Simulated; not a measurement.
# Thermal conductivity of CdF₂

CdF₂ in the cubic space group Fm3̄m, with a = 5.297 Å. LDA force constants from the program, at the computed lattice constants; third-order terms from a 4 × 4 × 4 supercell, between atoms up to 4.7 Å apart, 21 × 21 × 21 phonon wavevectors.

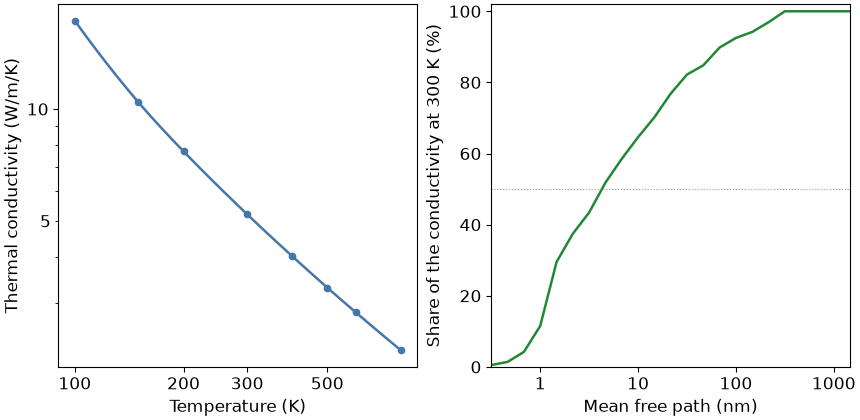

At 300 K the lattice conducts 5.2 W/m/K. From 300 K up the conductivity falls as T to the power −0.86, near but not exactly 1/T. Half of the heat at 300 K is carried by phonons with mean free paths under 4.2 nm. A film or grain of 4 nm would therefore conduct clearly worse than the bulk. Steps at the longest paths come from the finite mesh of wavevectors. Heat carried by coherences between modes is counted too, which can flatten the curve where phonons are strongly damped. Three-phonon scattering and scattering by natural isotopes are included in the relaxation-time approximation, which counts normal processes as resistive and so tends to lie low. Four-phonon processes, which would lower the values, aren't included, nor are surfaces and defects, which limit real samples at low temperature.

Cost of the run (finite-displacement phonons and thermal conductivity, LDA, CdF2, 3 atoms in the unit cell, k-mesh 8×8×8, cutoff 420 eV, q-mesh 8×8×8, third-order supercell 4×4×4, dense mesh 21×21×21): 13 min of wall time on 1 × NVIDIA GB200 with 18 threads of Arm Neoverse V2, shared host.
